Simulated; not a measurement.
**TiSi: energies, forces and stress near the listed structure**

Aim: see how energy, forces, stress and gap of TiSi answer to moves of single atoms, further strains and shifts, swapped elements, distortions that keep the symmetry. Nothing is relaxed unless a step says so.

Method: DFT PBEsol, scalar-relativistic, plane waves, PAW.

### 1 The structure to begin with

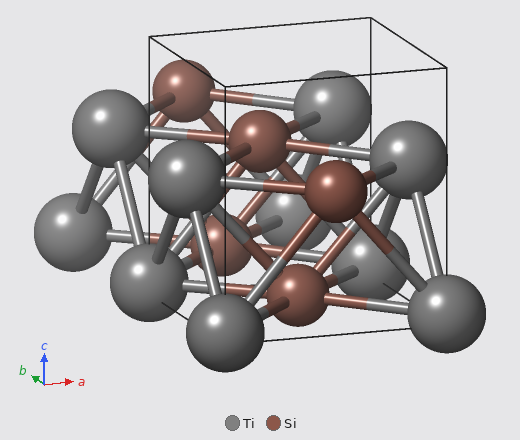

Start, viewed slightly off an axis; titanium grey, silicon brown. 1×2×1 cells are drawn. Atoms on the faces are drawn again on the opposite ones. The cell drawn here is the conventional one.

Structure file:

```
CELL_PARAMETERS angstrom
3.79895 0.00000 0.00000
0.00000 1.80670 2.13948
0.00000 -1.80670 2.13948
ATOMIC_POSITIONS crystal
Ti 0.00000 0.04484 0.04484
Si 0.50000 0.55666 0.55666
```

The structure comes from the Materials Project (structure only).

### 2 A change within the space group

What differs from the listed cell: strain xx, yy, zz, yz, xz, xy = -0.5, -4.5, +3.5, +0.0, +0.0, +0.0 %; atoms moved by 0.03 Å root mean square, at most 0.03 Å.

File input.yaml:

```yaml
crystal:
  lattice:
    - [3.7791944652, 0.0, 0.0]
    - [0.0, 1.7253053002, 2.2140847025]
    - [0.0, -1.7253053002, 2.2140847025]
  atoms:
    - { symbol: Ti, position: [0.0, 0.0518470461, 0.0518470461] }
    - { symbol: Si, position: [0.5, 0.5496529539, 0.5496529539] }
basis:
  ecutwfc: 420
kpoints:
  mp_grid: { grid: [12, 16, 16] }
hamiltonian:
  xc: pbesol
scf:
  occupations: { method: gaussian, width: 0.1 }
output:
  forces: true
  stress: true
  eigenvalues: true
  populations: true
```

Run with:

```sh
dft run input.yaml --threads 1 --pin off --max-ram 1331MiB --backend cpu --events-out ev --progress --plain --runs-dir out
```

Standard output, shortened:

```text
Warning: RAYON_NUM_THREADS=1 ignored (pool sized by the plan → 1); use --threads N
[...]
Pseudopotentials: kind: paw
Pseudopotential: Ti, paw, valence charge 12, recommended cutoff 420 eV (normal), Ti.paw
Pseudopotential: Si, paw, valence charge 4, recommended cutoff 420 eV (normal), Si.paw
Functional definition: PBEsol
[...]
Crystal: 2 atoms, lattice volume = 28.873 Å³
Basis set: ecut = 420 eV, 571 PW (Γ), exchange–correlation on 54×40×40 points (8 copies of the dense FFT grid, shifted against one another)
Bands: 12, of which v1, the nominal top of the filled ones, is band 8 counted from 1 (7 counted from 0)
Symmetry: 4 space group operations
Space group: Amm2 (ITA 38), of the structure as read, at distance tolerance 3.1e-5 Å
k-points: 511 of 3072 (time reversal used)
[...]
SCF iter   1: F=—  HF=-3096.582469 eV  |F-HF|=—  |Δ(HF+E_count)|=         —  Δρ=7.02e-3  dr2=1.18e-2  ethr=1.77e-3  ⟨swp⟩=5.0  Hψ=32678  notcnv=0
[...]
SCF iter   6: F=-3096.579131 eV  HF=-3096.579131 eV  |F-HF|=3.97e-9  |Δ(HF+E_count)|=   7.68e-8  Δρ=4.00e-6  dr2=5.82e-9  ethr=6.25e-10  ⟨swp⟩=5.0  Hψ=26691  notcnv=0
[...]
SCF converged after 6 iterations
Free energy (F): -3096.579131 eV
[...]
E sigma→0 (E₀):  -3096.575071 eV
Entropy (-TS):   -0.008119 eV (-4.060 meV/atom)
Fermi energy:    13.280976 eV
[...]
--- Forces (eV/Å), atoms counted from 1 ---
  atom   1  Ti     0.00000000     0.00000000    -0.00213391
  atom   2  Si     0.00000000     0.00000000     0.00213286
[...]
--- Stress (GPa, compression-positive) ---
        0.277041       0.000000       0.000000
        0.000000       4.707463       0.000000
        0.000000       0.000000      -5.906107
  P = ⅓ Tr σ = -0.3072 GPa (-3.072 kbar)
--- Band table (eV; the first three rows and the last of 511) ---
  k-point 0: bands = ["-42.9813", "-19.5059", "-19.1077", "-18.9833", "1.7147", "10.9930", "11.8866", "12.5921", "14.9465", "15.8575", "15.9221", "18.7376"]
[...]
--- Löwdin populations: 2 sites ---
  site symbol       q [e]
     0     Ti     11.6057
     1     Si      4.2563
  spilling = 0.008621 (of n_electrons = 16.000000)
```

It took 18 s on 1 thread of an x86-64 CPU, shared host; peak memory 0.55 GiB.

By site:

| atom | Löwdin electrons |
| --- | --- |
| Ti1 | 11.61 |
| Si2 | 4.26 |

### 3 A change within a subgroup

The change: strain xx, yy, zz, yz, xz, xy = +0.2, +4.2, +2.3, -0.6, +0.7, +0.2 %; atoms moved by 0.03 Å root mean square, at most 0.03 Å.

File input.yaml:

```yaml
crystal:
  lattice:
    - [3.8082184356, 0.0061163079, 0.0273524328]
    - [0.0183130454, 1.8705434627, 2.1772279592]
    - [0.012495481, -1.8956609696, 2.198438582]
  atoms:
    - { symbol: Ti, position: [-0.0075205011, 0.0448233529, 0.0481111206] }
    - { symbol: Si, position: [0.5075205011, 0.5566766471, 0.5533888794] }
basis:
  ecutwfc: 420
kpoints:
  mp_grid: { grid: [10, 14, 14] }
hamiltonian:
  xc: pbesol
scf:
  occupations: { method: gaussian, width: 0.1 }
output:
  forces: true
  stress: true
  eigenvalues: true
```

Run with:

```sh
dft run input.yaml --threads 1 --pin off --max-ram 1331MiB --backend cpu --events-out ev --progress --plain --runs-dir out
```

Standard output, shortened:

```text
Warning: RAYON_NUM_THREADS=1 ignored (pool sized by the plan → 1); use --threads N
[...]
[... 4 set-up lines as earlier in the session ...]
[...]
Crystal: 2 atoms, lattice volume = 31.376 Å³
Basis set: ecut = 420 eV, 597 PW (Γ), exchange–correlation on 54×40×40 points (8 copies of the dense FFT grid, shifted against one another)
Bands: 12, of which v1, the nominal top of the filled ones, is band 8 counted from 1 (7 counted from 0)
Symmetry: 1 space group operations
Space group: P1 (ITA 1), of the structure as read, at distance tolerance 3.2e-5 Å
k-points: 984 of 1960 (time reversal used)
[...]
SCF iter   1: F=—  HF=-3096.501921 eV  |F-HF|=—  |Δ(HF+E_count)|=         —  Δρ=6.76e-3  dr2=1.15e-2  ethr=1.77e-3  ⟨swp⟩=5.0  Hψ=63066  notcnv=0
[...]
SCF iter   6: F=-3096.498730 eV  HF=-3096.498730 eV  |F-HF|=4.52e-9  |Δ(HF+E_count)|=   3.16e-8  Δρ=4.90e-6  dr2=9.97e-9  ethr=4.61e-10  ⟨swp⟩=2.3  Hψ=41157  notcnv=0
[...]
SCF converged after 6 iterations
Free energy (F): -3096.498730 eV
[...]
E sigma→0 (E₀):  -3096.496032 eV
Entropy (-TS):   -0.005396 eV (-2.698 meV/atom)
Fermi energy:    12.185400 eV
[...]
--- Forces (eV/Å), atoms counted from 1 ---
  atom   1  Ti     0.34742095     0.05409045     0.00755605
  atom   2  Si    -0.34742528    -0.05409234    -0.00755511
[...]
--- Stress (GPa, compression-positive) ---
      -10.122298      -0.257899       0.449831
       -0.257899     -13.155018       0.577104
        0.449831       0.577103     -10.801087
  P = ⅓ Tr σ = -11.3595 GPa (-113.595 kbar)
--- Band table (eV; the first three rows and the last of 984) ---
  k-point 0: bands = ["-44.4022", "-20.8913", "-20.5637", "-20.4760", "0.9700", "10.0341", "10.9333", "11.1657", "13.6674", "14.2803", "14.7512", "16.6784"]
[...]
```

Run time: 28 s. Hardware: 1 thread of an x86-64 CPU, shared host; peak memory 0.79 GiB.

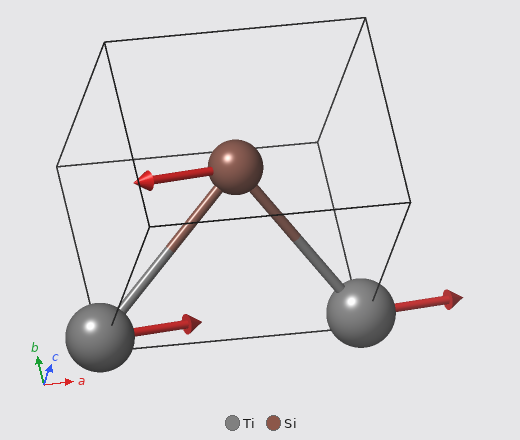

The distorted cell with the forces as red arrows; the longest stands for 0.35 eV/Å.

### 4 A change within the space group

What differs from the listed cell: strain xx, yy, zz, yz, xz, xy = -1.4, -2.1, -3.3, +0.0, +0.0, +0.0 %; atoms moved by 0.06 Å root mean square, at most 0.06 Å.

File input.yaml:

```yaml
crystal:
  lattice:
    - [3.7445860398, 0.0, 0.0]
    - [0.0, 1.7691719033, 2.0698622883]
    - [0.0, -1.7691719033, 2.0698622883]
  atoms:
    - { symbol: Ti, position: [0.0, 0.0588580923, 0.0588580923] }
    - { symbol: Si, position: [0.5, 0.5426419077, 0.5426419077] }
basis:
  ecutwfc: 420
kpoints:
  mp_grid: { grid: [12, 16, 16] }
hamiltonian:
  xc: pbesol
scf:
  occupations: { method: gaussian, width: 0.1 }
output:
  forces: true
  stress: true
  eigenvalues: true
```

Run with:

```sh
dft run input.yaml --threads 1 --pin off --max-ram 1331MiB --backend cpu --events-out ev --progress --plain --runs-dir out
```

Standard output, shortened:

```text
Warning: RAYON_NUM_THREADS=1 ignored (pool sized by the plan → 1); use --threads N
[...]
[... 4 set-up lines as earlier in the session ...]
[...]
Crystal: 2 atoms, lattice volume = 27.425 Å³
Basis set: ecut = 420 eV, 539 PW (Γ), exchange–correlation on 54×40×40 points (8 copies of the dense FFT grid, shifted against one another)
Bands: 12, of which v1, the nominal top of the filled ones, is band 8 counted from 1 (7 counted from 0)
[... 1 set-up line as earlier in the session ...]
Space group: Amm2 (ITA 38), of the structure as read, at distance tolerance 3.0e-5 Å
k-points: 511 of 3072 (time reversal used)
[...]
the search or the solves at the SCF's close seem to have found levels that the self-consistency loop had missed (the run counts 2). By its estimate they hold under 1e-12 electrons; where the run keeps them, the occupations were computed again with them
[...]
SCF converged after 6 iterations
Free energy (F): -3096.618042 eV
[...]
E sigma→0 (E₀):  -3096.615424 eV
Entropy (-TS):   -0.005235 eV (-2.617 meV/atom)
Fermi energy:    14.292262 eV
[...]
--- Forces (eV/Å), atoms counted from 1 ---
  atom   1  Ti     0.00000000     0.00000000    -0.09000745
  atom   2  Si     0.00000000     0.00000000     0.09000735
[...]
--- Stress (GPa, compression-positive) ---
        6.218532       0.000000       0.000000
        0.000000       6.007193       0.000000
        0.000000       0.000000       3.248458
  P = ⅓ Tr σ = 5.1581 GPa (51.581 kbar)
--- Band table (eV; the first three rows and the last of 511) ---
  k-point 0: bands = ["-42.0003", "-18.5431", "-18.0588", "-17.9276", "2.1828", "11.6755", "12.5677", "13.0609", "16.1048", "16.8366", "17.4514", "19.9612"]
[...]
```

Run time: 19 s. Hardware: 1 thread of an x86-64 CPU, shared host; peak memory 0.57 GiB.

### 5 One element swapped, cell strained: Si → Pb, first probe

What differs from the listed cell: Pb takes all sites of Si, and lengths are scaled by 1.077 as a first guess of the size; strain xx, yy, zz, yz, xz, xy = -1.4, -5.8, +1.8, +0.0, +0.0, +0.0 %; atoms moved by 0.03 Å root mean square, at most 0.03 Å.

File input.yaml:

```yaml
crystal:
  lattice:
    - [4.0354937136, 0.0, 0.0]
    - [0.0, 1.8332846464, 2.3458438109]
    - [0.0, -1.8332846464, 2.3458438109]
  atoms:
    - { symbol: Ti, position: [0.0, 0.0518470461, 0.0518470461] }
    - { symbol: Pb, position: [0.5, 0.5496529539, 0.5496529539] }
basis:
  ecutwfc: 420
kpoints:
  mp_grid: { grid: [4, 6, 6] }
hamiltonian:
  xc: pbesol
scf:
  occupations: { method: gaussian, width: 0.1 }
output:
  forces: true
  stress: true
  eigenvalues: true
```

Run with:

```sh
dft run input.yaml --threads 1 --pin off --max-ram 1331MiB --backend cpu --events-out ev --progress --plain --runs-dir out
```

Standard output, shortened:

```text
[...]
SCF converged after 6 iterations
Free energy (F): -14228.280531 eV
[...]
E sigma→0 (E₀):  -14228.278242 eV
Entropy (-TS):   -0.004578 eV (-2.289 meV/atom)
Fermi energy:    17.384747 eV
[...]
--- Forces (eV/Å), atoms counted from 1 ---
  atom   1  Ti     0.00000000     0.00000000    -0.00360945
  atom   2  Pb     0.00000000     0.00000000     0.00361033
[...]
--- Stress (GPa, compression-positive) ---
       22.235025       0.000000       0.000000
        0.000000      29.347784       0.000000
        0.000000       0.000000      22.632532
  P = ⅓ Tr σ = 24.7384 GPa (247.384 kbar)
--- Band table (eV; the first three rows and the last of 39) ---
  k-point 0: bands = ["-39.1541", "-15.7475", "-15.4069", "-15.2739", "-0.5156", "-0.2146", "0.2487", "0.4147", "0.4773", "4.1980", "15.6127", "15.6376", "16.8257", "19.0601", "19.2741", "19.4828", "22.8691"]
[...]
```

Run time: 2.5 s. Hardware: 1 thread of an x86-64 CPU, shared host; peak memory 0.38 GiB.

### 6 One element swapped, cell strained: Si → Pb

Edit input.yaml of step 5 so:

```diff
@@ -11,3 +11,3 @@
 kpoints:
-  mp_grid: { grid: [4, 6, 6] }
+  mp_grid: { grid: [10, 14, 14] }
 hamiltonian:
```

Run with:

```sh
dft run input.yaml --threads 1 --pin off --max-ram 1331MiB --backend cpu --events-out ev --progress --plain --runs-dir out
```

Standard output, shortened:

```text
Warning: RAYON_NUM_THREADS=1 ignored (pool sized by the plan → 1); use --threads N
[...]
[... 2 set-up lines as earlier in the session ...]
Pseudopotential: Pb, paw, valence charge 14, recommended cutoff 420 eV (normal), Pb.paw
[... 1 set-up line as earlier in the session ...]
[...]
Crystal: 2 atoms, lattice volume = 34.710 Å³
Basis set: ecut = 420 eV, 661 PW (Γ), exchange–correlation on 54×40×40 points (8 copies of the dense FFT grid, shifted against one another)
Bands: 17, of which v1, the nominal top of the filled ones, is band 13 counted from 1 (12 counted from 0)
[... 1 set-up line as earlier in the session ...]
Space group: Amm2 (ITA 38), of the structure as read, at distance tolerance 3.3e-5 Å
k-points: 342 of 1960 (time reversal used)
[...]
SCF iter   1: F=—  HF=-14228.288850 eV  |F-HF|=—  |Δ(HF+E_count)|=         —  Δρ=1.11e-2  dr2=5.33e-2  ethr=1.77e-3  ⟨swp⟩=5.7  Hψ=28674  notcnv=0
[...]
SCF iter   6: F=-14228.275551 eV  HF=-14228.275551 eV  |F-HF|=1.39e-9  |Δ(HF+E_count)|=   1.56e-7  Δρ=6.71e-6  dr2=8.33e-9  ethr=3.85e-10  ⟨swp⟩=7.2  Hψ=27584  notcnv=0
[...]
SCF converged after 6 iterations
Free energy (F): -14228.275551 eV
[...]
E sigma→0 (E₀):  -14228.272587 eV
Entropy (-TS):   -0.005928 eV (-2.964 meV/atom)
Fermi energy:    17.389196 eV
[...]
--- Forces (eV/Å), atoms counted from 1 ---
  atom   1  Ti     0.00000000     0.00000000    -0.00420202
  atom   2  Pb     0.00000000     0.00000000     0.00420245
[...]
--- Stress (GPa, compression-positive) ---
       22.144330       0.000000       0.000000
        0.000000      28.851873       0.000000
        0.000000       0.000000      23.256510
  P = ⅓ Tr σ = 24.7509 GPa (247.509 kbar)
--- Band table (eV; the first three rows and the last of 342) ---
  k-point 0: bands = ["-39.1712", "-15.7512", "-15.4318", "-15.2950", "-0.5044", "-0.2093", "0.2564", "0.4276", "0.4808", "4.2032", "15.6125", "15.6278", "16.8033", "19.0495", "19.2653", "19.4595", "22.8651"]
[...]
```

Wall time 24 s (1 thread of an x86-64 CPU, shared host); peak memory 0.57 GiB.

### 7 One atom moved

What differs from the listed cell: atom 1 (Ti) moved by 0.09 Å.

File input.yaml:

```yaml
crystal:
  lattice:
    - [3.798949, 0.0, 0.0]
    - [0.0, 1.806697, 2.139481]
    - [0.0, -1.806697, 2.139481]
  atoms:
    - { symbol: Ti, position: [0.0236907629, 0.044836, 0.044836] }
    - { symbol: Si, position: [0.5, 0.556664, 0.556664] }
basis:
  ecutwfc: 420
kpoints:
  mp_grid: { grid: [12, 16, 16] }
hamiltonian:
  xc: pbesol
scf:
  occupations: { method: gaussian, width: 0.1 }
output:
  forces: true
  stress: true
  eigenvalues: true
  populations: true
```

Run with:

```sh
dft run input.yaml --threads 1 --pin off --max-ram 1331MiB --backend cpu --events-out ev --progress --plain --runs-dir out
```

Standard output, shortened:

```text
Warning: RAYON_NUM_THREADS=1 ignored (pool sized by the plan → 1); use --threads N
[...]
[... 4 set-up lines as earlier in the session ...]
[...]
Crystal: 2 atoms, lattice volume = 29.369 Å³
Basis set: ecut = 420 eV, 573 PW (Γ), exchange–correlation on 54×40×40 points (8 copies of the dense FFT grid, shifted against one another)
Bands: 12, of which v1, the nominal top of the filled ones, is band 8 counted from 1 (7 counted from 0)
Symmetry: 2 space group operations
Space group: Cm (ITA 8), of the structure as read, at distance tolerance 3.1e-5 Å
k-points: 826 of 3072 (time reversal used)
[...]
SCF converged after 6 iterations
Free energy (F): -3096.584136 eV
[...]
E sigma→0 (E₀):  -3096.580942 eV
Entropy (-TS):   -0.006387 eV (-3.193 meV/atom)
Fermi energy:    13.163576 eV
[...]
--- Forces (eV/Å), atoms counted from 1 ---
  atom   1  Ti    -0.69993086     0.00000000     0.03860406
  atom   2  Si     0.69993272     0.00000000    -0.03860232
[...]
--- Stress (GPa, compression-positive) ---
       -3.118054      -0.000000      -0.353179
       -0.000000      -3.380164       0.000000
       -0.353179       0.000000      -5.180902
  P = ⅓ Tr σ = -3.8930 GPa (-38.930 kbar)
--- Band table (eV; the first three rows and the last of 826) ---
  k-point 0: bands = ["-43.2494", "-19.7652", "-19.3680", "-19.2547", "1.5380", "10.7179", "11.6945", "12.1047", "14.7923", "15.5282", "15.9904", "18.3629"]
[...]
--- Löwdin populations: 2 sites ---
  site symbol       q [e]
     0     Ti     11.6043
     1     Si      4.2598
  spilling = 0.008491 (of n_electrons = 16.000000)
```

It took 29 s on 1 thread of an x86-64 CPU, shared host; peak memory 0.66 GiB.

Site by site:

| atom | Löwdin electrons |
| --- | --- |
| Ti1 | 11.60 |
| Si2 | 4.26 |

### 8 A change within the space group

What differs from the listed cell: strain xx, yy, zz, yz, xz, xy = -2.4, +0.9, -9.7, +0.0, +0.0, +0.0 %; atoms moved by 0.25 Å root mean square, at most 0.25 Å.

File input.yaml:

```yaml
crystal:
  lattice:
    - [3.7089139087, 0.0, 0.0]
    - [0.0, 1.8227585363, 1.9310741558]
    - [0.0, -1.8227585363, 1.9310741558]
  atoms:
    - { symbol: Ti, position: [0.0, 0.1032613845, 0.1032613845] }
    - { symbol: Si, position: [0.5, 0.4982386155, 0.4982386155] }
basis:
  ecutwfc: 420
kpoints:
  mp_grid: { grid: [12, 16, 16] }
hamiltonian:
  xc: pbesol
scf:
  occupations: { method: gaussian, width: 0.1 }
output:
  forces: true
  stress: true
  eigenvalues: true
```

Run with:

```sh
dft run input.yaml --threads 1 --pin off --max-ram 1331MiB --backend cpu --events-out ev --progress --plain --runs-dir out
```

Standard output, shortened:

```text
Warning: RAYON_NUM_THREADS=1 ignored (pool sized by the plan → 1); use --threads N
[...]
[... 4 set-up lines as earlier in the session ...]
[...]
Crystal: 2 atoms, lattice volume = 26.110 Å³
Basis set: ecut = 420 eV, 529 PW (Γ), exchange–correlation on 50×36×36 points (8 copies of the dense FFT grid, shifted against one another)
Bands: 12, of which v1, the nominal top of the filled ones, is band 8 counted from 1 (7 counted from 0)
[... 2 set-up lines as earlier in the session ...]
k-points: 511 of 3072 (time reversal used)
[...]
SCF iter   1: F=—  HF=-3096.218170 eV  |F-HF|=—  |Δ(HF+E_count)|=         —  Δρ=7.53e-3  dr2=1.24e-2  ethr=1.77e-3  ⟨swp⟩=5.0  Hψ=33114  notcnv=0
[...]
SCF iter   6: F=-3096.213275 eV  HF=-3096.213275 eV  |F-HF|=1.08e-10  |Δ(HF+E_count)|=   9.06e-9  Δρ=3.54e-6  dr2=1.80e-9  ethr=6.25e-10  ⟨swp⟩=4.8  Hψ=24413  notcnv=0
[...]
SCF converged after 6 iterations
Free energy (F): -3096.213275 eV
[...]
E sigma→0 (E₀):  -3096.211044 eV
Entropy (-TS):   -0.004464 eV (-2.232 meV/atom)
Fermi energy:    15.138073 eV
[...]
--- Forces (eV/Å), atoms counted from 1 ---
  atom   1  Ti     0.00000000     0.00000000    -1.87462950
  atom   2  Si     0.00000000     0.00000000     1.87461391
[...]
--- Stress (GPa, compression-positive) ---
       25.888899       0.000000       0.000000
        0.000000       9.001082       0.000000
        0.000000       0.000000      24.647260
  P = ⅓ Tr σ = 19.8457 GPa (198.457 kbar)
--- Band table (eV; the first three rows and the last of 511) ---
  k-point 0: bands = ["-41.0639", "-17.6379", "-17.0171", "-16.9688", "2.6792", "12.2799", "13.2760", "13.4909", "17.4074", "17.5507", "18.8336", "21.2875"]
[...]
```

It took 13 s on 1 thread of an x86-64 CPU, shared host; peak memory 0.56 GiB.

### 9 Results

| step | case | energy (meV/atom) | pressure (GPa) | largest force (eV/Å) | gap on the mesh (eV) |
| --- | --- | --- | --- | --- | --- |
| 2 | a change within the space group | +0.0 | -0.3 | 0.00 | 0.00 |
| 3 | a change within a subgroup | +39.5* | -11.4 | 0.35 | 0.00 |
| 4 | a change within the space group | -20.2 | 5.2 | 0.09 | 0.00 |
| 6 | one element swapped, cell strained: Si → Pb | n/a | 24.8 | 0.00 | 0.00 |
| 7 | one atom moved | -2.9 | -3.9 | 0.70 | 0.00 |
| 8 | a change within the space group | +182.0 | 19.8 | 1.87 | 0.00 |

Energies are counted from step 2, with the smearing taken to zero; a star marks another k mesh, which can shift energies by itself, so starred rows don't rank against the others. Other atoms or functionals have another zero of energy (n/a). A gap of 0.00 means none on the mesh at this level.

In words: Among the distorted cells of the listed formula and level the largest force, 1.87 eV/Å, comes in step 8, shared by 2 atoms. The pressure is 19.8 GPa in the smallest cell and -11.4 GPa in the largest; between them shape and moved atoms count too. The distorted cells of the listed formula and level show no gap on the mesh. The runs treat Pb without spin-orbit coupling.
